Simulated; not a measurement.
# Fe: spin-wave dispersion

Fe, cubic, space group Im3̄m (No. 229), with a = 2.860 Å. Magnons computed with PBEsol, from exchange couplings between the atomic moments.

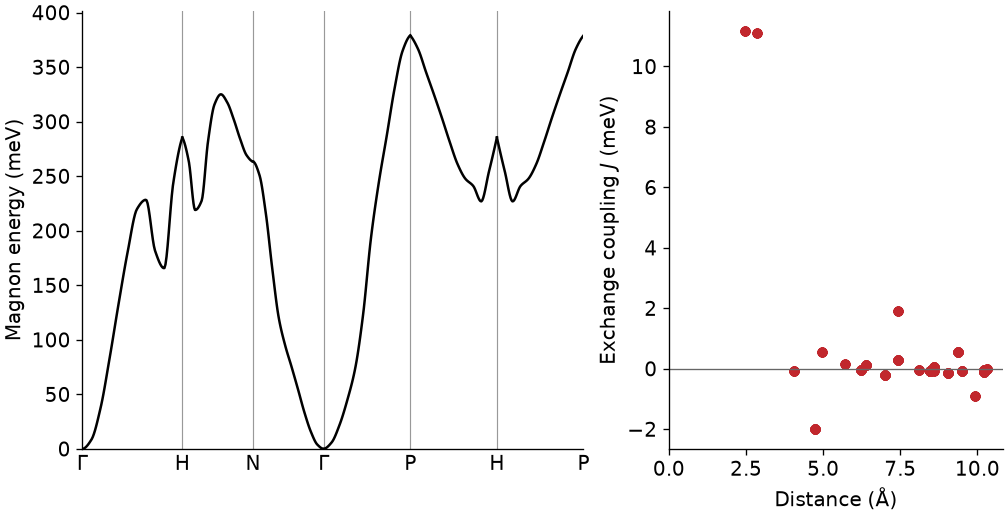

The order computed is ferromagnetic, with moments of 2.26 μB on Fe. Of the magnetic orders that were compared for this material it has the lowest energy; the real crystal may still order differently. The one branch reaches up to 379.0 meV, at P. From Γ towards H the energy starts as the square of the wavevector, as it should in a ferromagnet. The right-hand panel shows the strongest couplings. The largest, 11.2 meV between Fe atoms 2.48 Å apart, favours parallel moments. Energies are minus the sum of J e·e′ over all pairs, each counted twice, with unit vectors e. Spin–orbit coupling, which would open a small gap at Γ, and the damping by electron–hole excitations are left out. In a metal that damping can wash out the upper part of the spectrum.

The run (SCF, exchange couplings and bands, from a saved state, PBEsol, spin-polarised, Fe, 1 atom, k-mesh 22×22×22, cutoff 420 eV) took 5.1 min on 4 threads of Arm Neoverse V1, shared host. The earlier runs whose files it reads are not counted.
